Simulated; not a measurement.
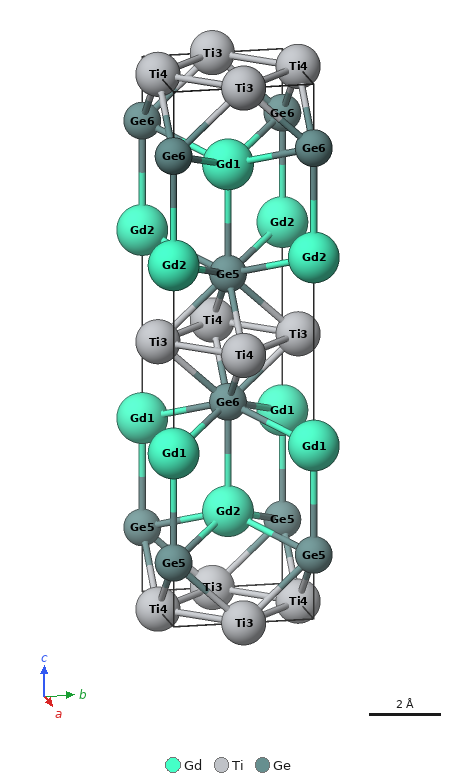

*The structure as given in the input (ball-and-stick view of the cell 2 times as large as that of the calculation, set on its symmetry axes, seen slightly off an axis; atoms are numbered from 1 in the order of the input). An atom can appear more than once, as a periodic image.*

Single-point calculation, with input and output: GdTiGe

- system: GdTiGe (6 atoms in the cell)
- method: DFT, PBE, plane waves, PAW, Ueff = 6 eV on Gd f, spin-polarised

The structure derives from an entry of the Crystallography Open Database. Figures and captions count atoms from 1; the log counts them from 0 in places.

**The input**
```yaml
crystal:
  lattice:
    - [-2.024269612709, 2.024269612709, 7.789962282785]
    - [2.024269612709, -2.024269612709, 7.789962282785]
    - [2.024269612709, 2.024269612709, -7.789962282785]
  atoms:
    - { symbol: Gd, position: [0.3241732819978, 0.3241732819978, -8.644276700762e-35], spin: 7.0 }
    - { symbol: Gd, position: [0.6758267180022, 0.6758267180022, -1.108846253024e-34], spin: 7.0 }
    - { symbol: Ti, position: [0.5, 1.05468953593e-18, 0.5] }
    - { symbol: Ti, position: [1.05468953593e-18, 0.5, 0.5] }
    - { symbol: Ge, position: [0.1197438795226, 0.1197438795226, 5.258062210323e-35] }
    - { symbol: Ge, position: [0.8802561204774, 0.8802561204774, -7.075863318066e-35] }
basis:
  ecutwfc: "44.1 Ry"
  ecutrho_ratio: 4
kpoints:
  mp_grid: { grid: [8, 8, 8] }
hamiltonian:
  xc: pbe
  hubbard: { sites: [{ species: Gd, l: f, u_eff: 6.0 }] }
scf:
  occupations: { method: gaussian, width: 0.05 }
  mixing: { preconditioner: kerker }
output:
  forces: true
  stress: true
magnetization:
  spin_polarized: true
```

Hardware: 8 threads of Arm Neoverse V2, 24 GiB of memory available, shared host.

Command:
```bash
dft run input.yaml --threads 8 --pin off --max-ram 12288MiB --backend cpu --events-out ev --progress --plain --runs-dir out
```

**The program's output**
```
basis.fft_grid_basis auto: the FFT boxes are laid along the combinations [[1, 0, 1], [0, 1, 1], [0, 0, 1]] of the cell's own vectors, 4.049, 4.049 and 8.299 Å long. The dense box has 36×36×72 points. Along the cell's own vectors, as sized, it would have 72×72×72, 4.00 times as many. Of the 16 symmetry operations that the crystal satisfies within crystal.symmetry.tolerance (time reversal apart; of a slab, those that keep its plane) the dense box along the cell's own vectors carries 16, and the one as laid loses 12 of those. basis.fft_grid_basis: typed keeps the cell's own vectors: state it where this run's energies or levels are differenced outside the engine with another run's, or held beside a run that keeps those vectors.
Gd: projections on atomic orbitals take those of the free atom [Kr 4d10] 4f7 5s2 5p6 5d1 6s2, of charge +0.00 (hamiltonian.pseudopotentials.projection_atoms); the dataset's partial waves leave at most 2.5e-4 of an orbital's norm unspanned inside its sphere
Ti: projections on atomic orbitals take those of the free atom [Ne] 3s2 3p6 3d2 4s2, of charge +0.00 (hamiltonian.pseudopotentials.projection_atoms); the dataset's partial waves leave at most 4.1e-7 of an orbital's norm unspanned inside its sphere
Ge: projections on atomic orbitals take those of the free atom [Ar] 3d10 4s2 4p2, of charge +0.00 (hamiltonian.pseudopotentials.projection_atoms); the dataset's partial waves leave at most 1.2e-6 of an orbital's norm unspanned inside its sphere
Engine: dft, aarch64-unknown-linux-gnu
Pseudopotentials: kind: paw
Pseudopotential: Gd, paw, valence charge 18, recommended cutoff 420 eV (normal), Gd.paw
Pseudopotential: Ti, paw, valence charge 12, recommended cutoff 420 eV (normal), Ti.paw
Pseudopotential: Ge, paw, valence charge 14, recommended cutoff 420 eV (normal), Ge.paw
Functional definition: PBE
  parameter kappa = 0.804
  parameter beta = 0.06672455060314922
  exchange = pbe_x(kappa = kappa, mu = beta*pi^2/3)
  correlation = pbe_c(beta = beta)
Crystal: 6 atoms, lattice volume = 127.683 Å³
Basis set: ecut = 600.0110667240353 eV, 4267 PW (Γ), FFT grids on a1+a3, a2+a3, a3, exchange–correlation on 72×72×144 points (8 copies of the dense FFT grid, shifted against one another)
Bands: 62, of which v1, the nominal top of the filled ones, is band 44 counted from 1 (43 counted from 0)
Symmetry: 16 space group operations
Space group: I4/mmm (ITA 139), of the structure as read, at distance tolerance 5.0e-5 Å
Magnetic group: BNS 139.531 (UNI 1191), of the structure as read, at distance tolerance 5.0e-5 Å
k-points: 59 of 512
Non-local potential: Gd, projectors of the file, l = 0: 3, l = 1: 2, l = 2: 2, l = 3: 3
Non-local potential: Ti, projectors of the file, l = 0: 3, l = 1: 2, l = 2: 3, l = 3: 1
Non-local potential: Ge, projectors of the file, l = 0: 2, l = 1: 2, l = 2: 3, l = 3: 1
PAW form: soft (Blöchl's): semilocal exchange-correlation on the pseudo side does not see the compensation charge
PAW one-centre angular grid: Gd, 590 points (default); XC on 64 Gauss nodes
PAW one-centre angular grid: Ti, 590 points (default); XC on 64 Gauss nodes
PAW one-centre angular grid: Ge, 590 points (default); XC on 64 Gauss nodes
Initial density: superposition of atomic densities (chi_scale 0.1, normalization cell, long waves kept (reshape's long-wave potential 0.15 eV rms))
Starting moments: Σ|m| = 4 μB on 2 of 6 sites
Initial wavefunctions: pseudopotential atomic-orbital guess
Functional: x = pbe(κ = 0.804, μ = 0.2195149727645171), c = pbe(β = 0.06672455060314922)
spin=Collinear: Kerker preconditioning applied to the charge; magnetization (m = ρ↑ − ρ↓) channel mixes plain (no charge-response kernel on spin).
SCF iter   1: F=—  HF=-32256.912418 eV  |F-HF|=—  |Δ(HF+E_count)|=         —  Δρ=7.84e-2 (↑4.02e-2 ↓7.84e-2)  dr2=1.72e1  dr2_m=3.33e0  M=12.333 μB ∫|m|=16.101 μB  β_m=0.30  ethr=3.10e-3  ⟨swp⟩=6.2  Hψ=28975  notcnv=0  defer=46
SCF iter   2: F=—  HF=-32256.338717 eV  |F-HF|=—  |Δ(HF+E_count)|=   5.74e-1  Δρ=4.17e-2 (↑3.45e-2 ↓4.17e-2)  dr2=1.25e0  dr2_m=1.43e0  M=12.567 μB ∫|m|=16.904 μB  β_m=0.45  ethr=3.10e-3  ⟨swp⟩=3.2  Hψ=14666  notcnv=0  defer=2
SCF iter   3: F=—  HF=-32257.024471 eV  |F-HF|=—  |Δ(HF+E_count)|=   6.86e-1  Δρ=2.73e-2 (↑1.95e-2 ↓2.73e-2)  dr2=4.55e-1  dr2_m=5.51e-1  M=12.977 μB ∫|m|=16.989 μB  β_m=0.72  ethr=1.41e-3  ⟨swp⟩=2.5  Hψ=12310  notcnv=0
SCF iter   4: F=—  HF=-32257.480649 eV  |F-HF|=—  |Δ(HF+E_count)|=   4.56e-1  Δρ=4.50e-3 (↑4.50e-3 ↓4.16e-3)  dr2=1.22e-1  dr2_m=1.02e-2  M=13.488 μB ∫|m|=17.085 μB  β_m=0.63  ethr=5.17e-4  ⟨swp⟩=3.1  Hψ=15885  notcnv=0
SCF iter   5: F=—  HF=-32257.460815 eV  |F-HF|=—  |Δ(HF+E_count)|=   1.98e-2  Δρ=1.89e-3 (↑1.89e-3 ↓1.83e-3)  dr2=1.39e-2  dr2_m=2.89e-3  M=13.529 μB ∫|m|=17.066 μB  β_m=0.72  ethr=1.39e-4  ⟨swp⟩=2.8  Hψ=13890  notcnv=0  defer=1
SCF iter   6: F=—  HF=-32257.467385 eV  |F-HF|=—  |Δ(HF+E_count)|=   6.57e-3  Δρ=1.28e-3 (↑1.28e-3 ↓1.12e-3)  dr2=6.24e-3  dr2_m=1.29e-3  M=13.603 μB ∫|m|=17.066 μB  β_m=0.83  ethr=1.58e-5  ⟨swp⟩=2.3  Hψ=14060  notcnv=0
SCF iter   7: F=—  HF=-32257.471478 eV  |F-HF|=—  |Δ(HF+E_count)|=   4.09e-3  Δρ=7.47e-4 (↑7.37e-4 ↓7.47e-4)  dr2=3.24e-4  dr2_m=6.16e-4  M=13.752 μB ∫|m|=17.059 μB  β_m=0.91  ethr=7.09e-6  ⟨swp⟩=2.3  Hψ=13517  notcnv=0
SCF iter   8: F=—  HF=-32257.473821 eV  |F-HF|=—  |Δ(HF+E_count)|=   2.34e-3  Δρ=5.52e-4 (↑3.87e-4 ↓5.52e-4)  dr2=3.55e-4  dr2_m=2.07e-4  M=13.904 μB ∫|m|=17.039 μB  β_m=0.96  ethr=3.68e-7  ⟨swp⟩=2.9  Hψ=15192  notcnv=0
Initial density: handed on by an earlier stage of this run
spin=Collinear: Kerker preconditioning applied to the charge; magnetization (m = ρ↑ − ρ↓) channel mixes plain (no charge-response kernel on spin).
iter 1 solved again at ethr=4.32e-7 eV; its pass at ethr=1.14e-6 eV (dr2=3.80e-4 eV) is discarded
SCF iter   1: F=—  HF=-32257.473823 eV  |F-HF|=—  |Δ(HF+E_count)|=         —  Δρ=5.58e-4 (↑3.86e-4 ↓5.58e-4)  dr2=3.67e-4  dr2_m=2.09e-4  M=13.903 μB ∫|m|=17.038 μB  ethr=4.32e-7  ⟨swp⟩=1.9  Hψ=52063  notcnv=0
iteration 1: the SCF starts in the orbital order of the open f shells that the search before it chose, by its bands or by converging an SCF in each of two, with that order's moments; no other order was found more than 0.2 meV higher (one found slightly lower counts as degenerate)
SCF iter   2: F=—  HF=-32257.475473 eV  |F-HF|=—  |Δ(HF+E_count)|=         —  Δρ=1.05e-3 (↑1.05e-3 ↓5.81e-4)  dr2=1.67e-2  dr2_m=8.82e-5  M=13.917 μB ∫|m|=17.015 μB  β_m=0.30  ethr=4.17e-7  ⟨swp⟩=2.9  Hψ=14488  notcnv=0
Mixer restart at iter 2: flushing history
SCF iter   3: F=—  HF=-32257.474396 eV  |F-HF|=—  |Δ(HF+E_count)|=   1.08e-3  Δρ=4.70e-4 (↑4.70e-4 ↓3.45e-4)  dr2=2.47e-3  dr2_m=1.30e-4  M=13.935 μB ∫|m|=17.011 μB  β_m=0.35  ethr=4.17e-7  ⟨swp⟩=2.1  Hψ=14004  notcnv=0
SCF iter   4: F=—  HF=-32257.474294 eV  |F-HF|=—  |Δ(HF+E_count)|=   1.01e-4  Δρ=3.70e-4 (↑3.26e-4 ↓3.70e-4)  dr2=7.60e-4  dr2_m=1.17e-4  M=13.948 μB ∫|m|=17.004 μB  β_m=0.43  ethr=4.17e-7  ⟨swp⟩=2.0  Hψ=9248  notcnv=0
SCF iter   5: F=—  HF=-32257.474370 eV  |F-HF|=—  |Δ(HF+E_count)|=   7.59e-5  Δρ=3.66e-4 (↑1.98e-4 ↓3.66e-4)  dr2=8.37e-5  dr2_m=8.63e-5  M=13.975 μB ∫|m|=16.988 μB  β_m=0.58  ethr=4.17e-7  ⟨swp⟩=2.0  Hψ=8392  notcnv=0
SCF iter   6: F=—  HF=-32257.474511 eV  |F-HF|=—  |Δ(HF+E_count)|=   1.41e-4  Δρ=2.20e-4 (↑1.78e-4 ↓2.20e-4)  dr2=5.47e-5  dr2_m=4.40e-5  M=14.005 μB ∫|m|=16.970 μB  β_m=0.41  ethr=9.51e-8  ⟨swp⟩=2.0  Hψ=12571  notcnv=0
SCF iter   7: F=—  HF=-32257.474620 eV  |F-HF|=—  |Δ(HF+E_count)|=   1.09e-4  Δρ=1.40e-4 (↑1.40e-4 ↓1.27e-4)  dr2=6.86e-6  dr2_m=2.00e-5  M=14.034 μB ∫|m|=16.949 μB  β_m=0.45  ethr=6.21e-8  ⟨swp⟩=2.0  Hψ=12332  notcnv=0
SCF iter   8: F=—  HF=-32257.474698 eV  |F-HF|=—  |Δ(HF+E_count)|=   7.75e-5  Δρ=8.85e-5 (↑7.17e-5 ↓8.85e-5)  dr2=6.23e-6  dr2_m=7.21e-6  M=14.065 μB ∫|m|=16.926 μB  β_m=0.74  ethr=7.79e-9  ⟨swp⟩=3.0  Hψ=13192  notcnv=0
SCF iter   9: F=—  HF=-32258.332034 eV  |F-HF|=—  |Δ(HF+E_count)|=         —  Δρ=3.44e-2 (↑3.39e-2 ↓3.44e-2)  dr2=4.10e-3  dr2_m=1.36e0  M=16.915 μB ∫|m|=17.012 μB  β_m=1.00  ethr=7.08e-9  ⟨swp⟩=3.0  Hψ=14178  notcnv=0
Mixer restart at iter 9: flushing history
SCF iter  10: F=—  HF=-32257.574448 eV  |F-HF|=—  |Δ(HF+E_count)|=   7.58e-1  Δρ=3.28e-3 (↑3.28e-3 ↓1.91e-3)  dr2=2.66e-2  dr2_m=5.15e-3  M=17.033 μB ∫|m|=17.195 μB  β_m=0.74  ethr=5.68e-5  ⟨swp⟩=3.8  Hψ=18322  notcnv=0  defer=84
SCF iter  11: F=—  HF=-32257.592074 eV  |F-HF|=—  |Δ(HF+E_count)|=   1.76e-2  Δρ=4.02e-3 (↑1.68e-3 ↓4.02e-3)  dr2=5.31e-2  dr2_m=7.12e-3  M=17.227 μB ∫|m|=17.412 μB  β_m=0.66  ethr=3.02e-5  ⟨swp⟩=2.1  Hψ=14080  notcnv=0  defer=1166
SCF iter  12: F=—  HF=-32257.594485 eV  |F-HF|=—  |Δ(HF+E_count)|=   2.41e-3  Δρ=2.36e-3 (↑2.36e-3 ↓2.30e-3)  dr2=1.42e-3  dr2_m=6.24e-3  M=17.268 μB ∫|m|=17.456 μB  β_m=0.83  ethr=3.02e-5  ⟨swp⟩=2.0  Hψ=9540  notcnv=0  defer=371
SCF iter  13: F=—  HF=-32257.602944 eV  |F-HF|=—  |Δ(HF+E_count)|=   8.46e-3  Δρ=2.34e-3 (↑1.53e-3 ↓2.34e-3)  dr2=5.33e-3  dr2_m=4.32e-3  M=17.343 μB ∫|m|=17.544 μB  β_m=0.18  ethr=1.61e-6  ⟨swp⟩=2.0  Hψ=13383  notcnv=0  defer=1160
SCF iter  14: F=—  HF=-32257.603835 eV  |F-HF|=—  |Δ(HF+E_count)|=   8.91e-4  Δρ=1.58e-3 (↑1.53e-3 ↓1.58e-3)  dr2=1.19e-3  dr2_m=2.78e-3  M=17.358 μB ∫|m|=17.557 μB  β_m=0.12  ethr=1.61e-6  ⟨swp⟩=2.0  Hψ=8310  notcnv=0  defer=1159
SCF iter  15: F=—  HF=-32257.612053 eV  |F-HF|=—  |Δ(HF+E_count)|=   8.22e-3  Δρ=8.71e-4 (↑8.71e-4 ↓8.36e-4)  dr2=2.77e-4  dr2_m=8.13e-4  M=17.471 μB ∫|m|=17.689 μB  β_m=0.35  ethr=1.36e-6  ⟨swp⟩=2.1  Hψ=12995  notcnv=0  defer=1162
SCF iter  16: F=—  HF=-32257.609493 eV  |F-HF|=—  |Δ(HF+E_count)|=         —  Δρ=2.59e-3 (↑1.12e-3 ↓2.59e-3)  dr2=9.39e-3  dr2_m=3.25e-3  M=17.698 μB ∫|m|=17.958 μB  β_m=0.38  ethr=3.15e-7  ⟨swp⟩=3.1  Hψ=17438  notcnv=0  defer=1156
Mixer restart at iter 16: flushing history
SCF iter  17: F=—  HF=-32257.611462 eV  |F-HF|=—  |Δ(HF+E_count)|=   1.97e-3  Δρ=1.66e-3 (↑1.21e-3 ↓1.66e-3)  dr2=1.06e-3  dr2_m=2.11e-3  M=17.682 μB ∫|m|=17.940 μB  β_m=0.66  ethr=3.15e-7  ⟨swp⟩=2.3  Hψ=12959  notcnv=0  defer=1152
SCF iter  18: F=—  HF=-32257.614292 eV  |F-HF|=—  |Δ(HF+E_count)|=   2.83e-3  Δρ=8.71e-4 (↑4.01e-4 ↓8.71e-4)  dr2=1.09e-3  dr2_m=4.43e-4  M=17.658 μB ∫|m|=17.909 μB  β_m=0.79  ethr=3.15e-7  ⟨swp⟩=2.0  Hψ=13355  notcnv=0  defer=1063
SCF iter  19: F=—  HF=-32257.615023 eV  |F-HF|=—  |Δ(HF+E_count)|=   7.32e-4  Δρ=2.69e-4 (↑2.69e-4 ↓1.74e-4)  dr2=4.42e-5  dr2_m=4.85e-5  M=17.636 μB ∫|m|=17.881 μB  β_m=0.89  ethr=3.15e-7  ⟨swp⟩=2.1  Hψ=12546  notcnv=0  defer=1148
SCF iter  20: F=—  HF=-32257.615098 eV  |F-HF|=—  |Δ(HF+E_count)|=   7.44e-5  Δρ=9.39e-5 (↑7.61e-5 ↓9.39e-5)  dr2=1.58e-5  dr2_m=6.54e-6  M=17.626 μB ∫|m|=17.868 μB  β_m=0.84  ethr=5.02e-8  ⟨swp⟩=2.0  Hψ=12483  notcnv=0  defer=916
SCF iter  21: F=—  HF=-32257.615100 eV  |F-HF|=—  |Δ(HF+E_count)|=   2.43e-6  Δρ=5.09e-5 (↑2.39e-5 ↓5.09e-5)  dr2=9.74e-6  dr2_m=1.16e-6  M=17.622 μB ∫|m|=17.862 μB  β_m=0.87  ethr=1.79e-8  ⟨swp⟩=2.0  Hψ=12092  notcnv=0  defer=1148
SCF iter  22: F=—  HF=-32257.615102 eV  |F-HF|=—  |Δ(HF+E_count)|=   1.49e-6  Δρ=1.79e-5 (↑1.25e-5 ↓1.79e-5)  dr2=1.93e-6  dr2_m=1.55e-7  M=17.619 μB ∫|m|=17.858 μB  β_m=0.93  ethr=1.11e-8  ⟨swp⟩=2.0  Hψ=11324  notcnv=0  defer=1139
SCF iter  23: F=—  HF=-32257.615102 eV  |F-HF|=—  |Δ(HF+E_count)|=   6.77e-7  Δρ=3.95e-6 (↑2.68e-6 ↓3.95e-6)  dr2=1.13e-7  dr2_m=4.78e-9  M=17.618 μB ∫|m|=17.858 μB  β_m=0.97  ethr=2.19e-9  ⟨swp⟩=2.0  Hψ=12006  notcnv=0  defer=1140
SCF iter  24: F=-32257.615102 eV  HF=-32257.615102 eV  |F-HF|=6.88e-8  |Δ(HF+E_count)|=   1.62e-8  Δρ=2.61e-6 (↑2.61e-6 ↓2.21e-6)  dr2=6.39e-8  dr2_m=5.95e-10  M=17.618 μB ∫|m|=17.858 μB  ethr=1.14e-10  ⟨swp⟩=2.9  Hψ=25968  notcnv=0
SCF 1 converged in 24 iterations: F = -32257.615102 eV  dr2 = 6.39e-8
  greatest PAW one-centre occupation: 0.999 electrons in one spin orbital (limit 2), on the Ti atom at site 3 (counted from 0), in its partial waves of l = 0
SCF converged after 32 iterations (8 of them in the search for the orbital order of the open f shells)
Magnetization: 17.6180 μB (52.8090 up, 35.1910 down)
Absolute magnetization: 17.8532 μB (∫|ρ↑−ρ↓|, with the PAW one-centre terms)
Spin contamination: 0.0563 ħ² per cell (⟨S²⟩ above its minimum at these occupations)
Per-site moments (μB) at R_I (Å): [(7.297407431444531, 1.2346644327884797), (7.297407431444533, 1.2346644327884795), (0.7524285683950763, 1.1355468773051929), (0.7524285683950755, 1.1355468773051929), (-0.05246421310408073, 1.1355468773051929), (-0.05246421310408035, 1.1355468773051929)]
Free energy (F): -32257.615102 eV
Harris-Foulkes:  -32257.615102 eV  (|F-HF|=6.88e-8)
Internal energy: -32257.610047 eV  (E = F + TS)
E sigma→0 (E₀):  -32257.612575 eV
Entropy (-TS):   -0.005055 eV (-0.843 meV/atom)
Fermi energy:    13.170945 eV
--- Per-component energies (eV) ---
  E_band       = -540.216276
  E_kinetic    = 1583.859984
  E_local      = -9943.124122  (includes V_loc(G=0)·N_el)
  E_nonlocal   = 1422.356993
  E_hartree    = 4248.450614
  E_xc         = -818.982405
  E_vxc        = -887.341562  (∫ρ·V_xc dr)
  E_hubbard    = 0.110462  (on-site DFT+U / exact-exchange correction)
  E_vhub       = -41.837077  (the Hubbard potential's part of the band-sum identity)
  E_paw        = -19029.867136  (= ΣΔE_a)
  E_vpaw       = -1171.026341  (= ΣTr[D̂ρ^β])
  E_aug_tail   = 0.000194  (compensation charges beyond the density's cutoff)
  E_ewald      = -9720.414632
  E_smearing   = -0.005055  (= −TS)
  E_closure    = 0.000000  (closes the sum)
  Σ components = -32257.615102   (vs F -32257.615102, Δ=0.00e0)
--- Forces (eV/Å), atoms counted from 1 ---
  atom   1  Gd    -0.00000000     0.00000000     0.01349870
  atom   2  Gd     0.00000000     0.00000000    -0.01349870
  atom   3  Ti     0.00000000     0.00000000     0.00000000
  atom   4  Ti     0.00000000     0.00000000    -0.00000000
  atom   5  Ge     0.00000000     0.00000000    -0.00224273
  atom   6  Ge     0.00000000     0.00000000     0.00224273
  max |Σ_I F_I| component: 1.26e-17 eV/Å
--- Stress (GPa, compression-positive) ---
        1.428989       0.000000       0.000000
        0.000000       1.428989      -0.000000
        0.000000      -0.000000       1.508906
  P = ⅓ Tr σ = 1.4556 GPa (14.556 kbar)
Occupation matrices written to [file]
```

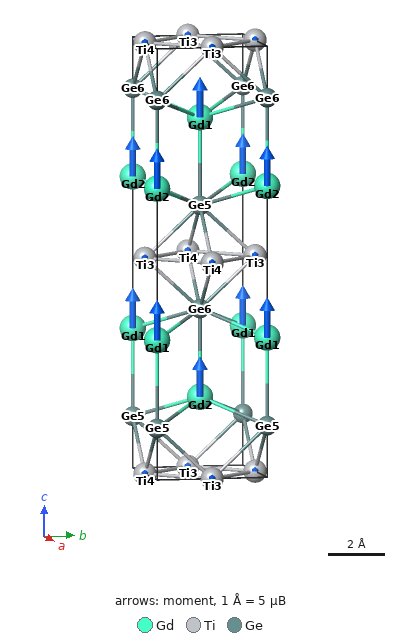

*Magnetic moments of the sites as blue arrows (ball-and-stick view of the cell 2 times as large as that of the calculation, set on its symmetry axes, seen slightly off an axis; atoms are numbered from 1 in the order of the input); small moments hardly show. The run is collinear, so the axis drawn is arbitrary.*

Site moments: Gd1, Gd2 (7.30 μB); Ti3, Ti4 (0.75 μB); Ge5, Ge6 (−0.05 μB). They are counted near the atoms and needn't add up to the moment of the cell.

**Results in brief**

- outcome: converged
- space group (tolerance 0.01 Å): I4/mmm (139)
- electrons treated: 88
- free energy: −32257.6151 eV
- Fermi energy: 13.171 eV
- net moment of the cell: 17.62 μB
- integrated absolute moment: 17.85 μB
- pressure: 1.46 GPa
- largest force (length of the vector): 0.013 eV/Å
- wall time: 53 s (CPU time 6.8 min)
- peak memory: 2.2 GiB

**Notes**

Settings chosen away from the usual ones: basis.ecutwfc = "44.1 Ry", scf.mixing.preconditioner = "kerker". DFT+U on an f shell has many self-consistent states, and spin–orbit coupling is left out here.
